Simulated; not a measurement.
Single-point calculation, with input and output: AlPH3F (charge −3)

- system: AlPH3F, charge −3, multiplicity 2
- method: UKS revPBE0-d4/cc-pVTZ

Some settings of this run were made unusual or wrong on purpose. The geometry comes from this level: PBE0-D4/def2-TZVP.

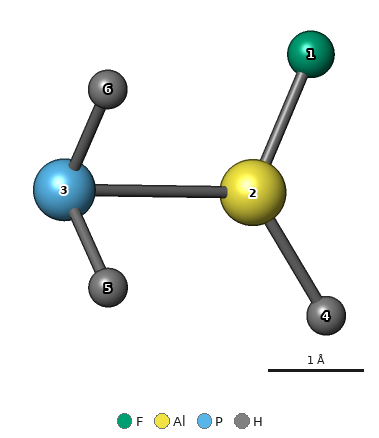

Fig. 1: The structure as given in the input (ball-and-stick view, seen at a tilt; atoms are numbered from 1 in the order of the input). Sticks mark near contacts. Bond lengths as drawn: Al–F 1.65 Å, Al–H 1.58 Å, Al–P 2.31 Å and H–P 1.42 Å.

## Input
```yaml
crystal:
  periodic: [false, false, false]
  atoms:
    - {symbol: F, position_ang: [-1.538455, -1.294297, 0.938669]}
    - {symbol: Al, position_ang: [-0.479445, -0.790567, -0.223911]}
    - {symbol: P, position_ang: [1.247196, 0.596294, 0.445253]}
    - {symbol: H, position_ang: [-0.678858, -1.366517, -1.679058]}
    - {symbol: H, position_ang: [1.125754, 1.381103, -0.734839]}
    - {symbol: H, position_ang: [0.365808, 1.409984, 1.207786]}
basis:
  gaussian: {orbitals: cc-pVTZ}
total_charge: -3
magnetization: {spin_polarized: true, initial_magnetization: 1}
hamiltonian: {xc: {name: revPBE0}, dispersion: d4}
scf: {lower_state_search: off}
```

Run on 2 threads of Intel Xeon @ 2.60GHz, 23 GiB of memory available, shared host.

Command:
```bash
dft run in.yaml --threads 2 --pin off --events-out ev --progress --plain --max-ram 4352MiB
```

## Log
```
Functional definition: revPBE0
  name "revPBE0"
  cite "Zhang & Yang, Phys. Rev. Lett. 80, 890 (1998) doi:10.1103/PhysRevLett.80.890"
  cite "Adamo & Barone, J. Chem. Phys. 110, 6158 (1999) doi:10.1063/1.478522"
  cite "Perdew, Burke & Ernzerhof, Phys. Rev. Lett. 77, 3865 (1996) doi:10.1103/PhysRevLett.77.3865"
  parameter a = 0.25
  parameter kappa = 1.245
  parameter beta = 0.06672455060314922
  exchange = (1 - a)*pbe_x(kappa = kappa, mu = beta*pi^2/3) + a*exact_x
  correlation = pbe_c(beta = beta)
these checks for a lower state are left out or cut short: stability, starts, cluster_reference, orbital_swaps, neighbouring_geometries, increment
895 factors; their error is unknown
mean field evaluation 1: about -18394.4582 eV, gradient 1.8e2 eV
mean field evaluation 2: about -17302.8034 eV, gradient 5.3e2 eV
mean field evaluation 4: about -18547.0982 eV, gradient 1.5e2 eV
mean field evaluation 8: about -18633.8552 eV, gradient 3.1e0 eV
mean field evaluation 16: about -18634.0746 eV, gradient 1.8e-1 eV
mean field evaluation 32: about -18634.0764 eV, gradient 1.2e-2 eV
mean field -18634.07642769 eV, -684.7896780868 hartree, gradient 2.3e-6 eV, S^2 1.495953; 0 other end points of the search recorded, 0 dependent functions left out
reference -18634.07646152 eV, -684.7896793303 hartree; 22, 21 occupied and 118, 119 virtual orbitals, 895 factors
Total energy: -18634.69078904 eV, -684.8122554503 hartree
Checks for a lower state left out: stability, starts, cluster_reference, orbital_swaps, neighbouring_geometries, increment
```

## Outcome

| quantity | value |
| --- | --- |
| outcome | converged |
| total energy | −18634.6908 eV |
| mean-field energy | −18634.0765 eV |
| dispersion energy | −0.6143 eV |
| ⟨S²⟩ | 1.496 |
| wall time | 4.1 s (CPU time 7.8 s) |
| peak memory | 0.31 GiB |

## Diagnosis

This input holds a deliberate fault: charge. The program still converged; that alone doesn't make its numbers results for the intended system. ⟨S²⟩ is 1.50 against 0.75 for a pure state: the solution is spin-contaminated.
